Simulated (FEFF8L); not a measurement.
# Fine structure above the Ir L₃ edge of SrIrO₃

SrIrO₃, orthorhombic, space group Pnma (No. 62), with a = 5.689 Å, b = 7.944 Å and c = 5.642 Å. The EXAFS of the Ir atoms was computed with FEFF from the structure: scattering paths within 4.5 Å, amplitude factor 0.9. Left: the oscillations, weighted by k². Right: the size of their Fourier transform over k from 3 to 14.5 1/Å. Ticks at the foot mark the neighbours' distances.

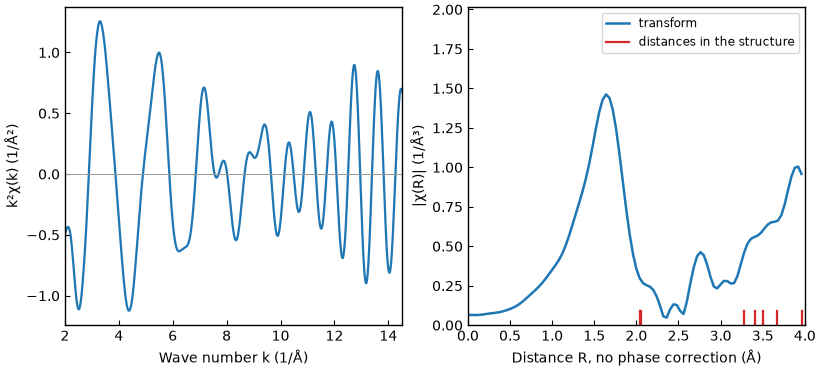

The transform's highest peak stands at 1.64 Å, 0.41 Å short of the nearest shell (two O at 2.04 Å and four O at 2.06 Å): without a phase correction peaks appear at too small a distance. Farther out follow two Sr at 3.28 Å, two Sr at 3.41 Å and two Sr at 3.50 Å. Thermal motion is put in for 77 K by a Debye model, whose Debye temperature of 380 K is assumed. One Debye temperature serves for all pairs, so stiff bonds are damped too much and soft ones too little. The cell is a computed one, so distances may differ a little from measured ones.

Cost of the run (FEFF8L, EXAFS paths, SrIrO3, core hole full): 37 s of wall time on 1 thread of Arm Neoverse N1, overloaded host.
